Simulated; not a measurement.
# TiAu in the zone of its parent lattice

TiAu, tetragonal, space group P4/nmm (No. 129); a = 3.322 Å and c = 6.103 Å. The primitive cell is four times as large as that of a simpler lattice with one atom a cell, if the elements that take turns on its sites are counted as one. Each dot is a state; its area is the share of a small-cell state that it holds at that k. Calculated with the LDA functional (a plane-wave cutoff of 420 eV and 10 × 10 × 6 k-points). Zero is the Fermi level. Labels are those of the small cell's zone, taken as ideal and cubic; the true cell is far from cubic, so points that a cubic lattice makes alike can differ here.

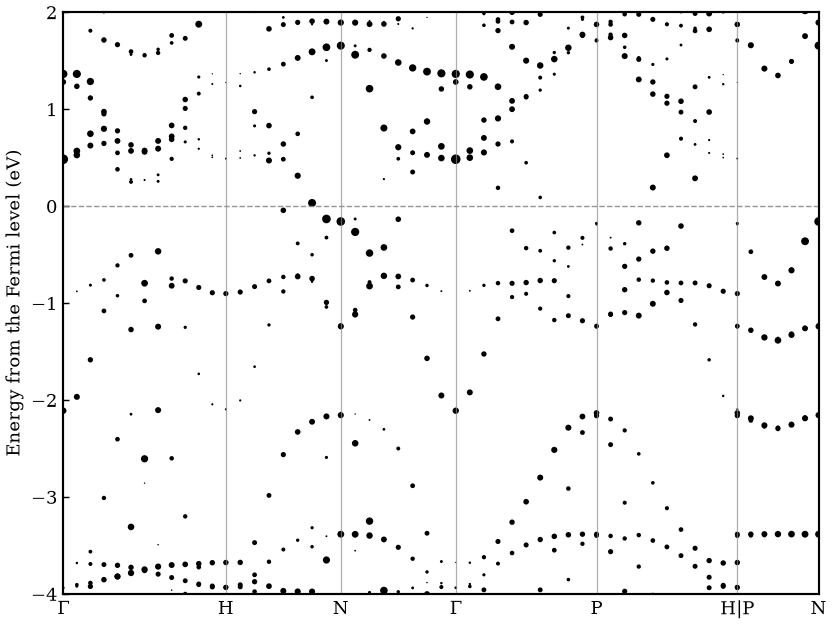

Between −4.0 eV and the Fermi level, under 1 % of the weight lies in levels that hold at least 0.8 of a state (levels at one energy counted together), and 92 % in levels under half. In this range no band of the simple lattice runs through unbroken. Deeper bands aren't counted, and may be mixed less or more.

At this cell the functional itself gives a pressure of −8 GPa. Spin–orbit coupling is left out; it splits the Au 5d level in two, over 1 eV apart. The structure is taken as given: this run doesn't tell whether it is the form that the compound takes at room conditions.

Cost of the run (SCF, states at listed k-points, bands and DOS, LDA, TiAu, 4 atoms, k-mesh 10×10×6, cutoff 420 eV, dense mesh 14×14×8): 8.7 s of wall time on 4 threads of Intel Xeon Platinum 8259CL at 2.50GHz (Skylake/Cascade Lake), shared host.
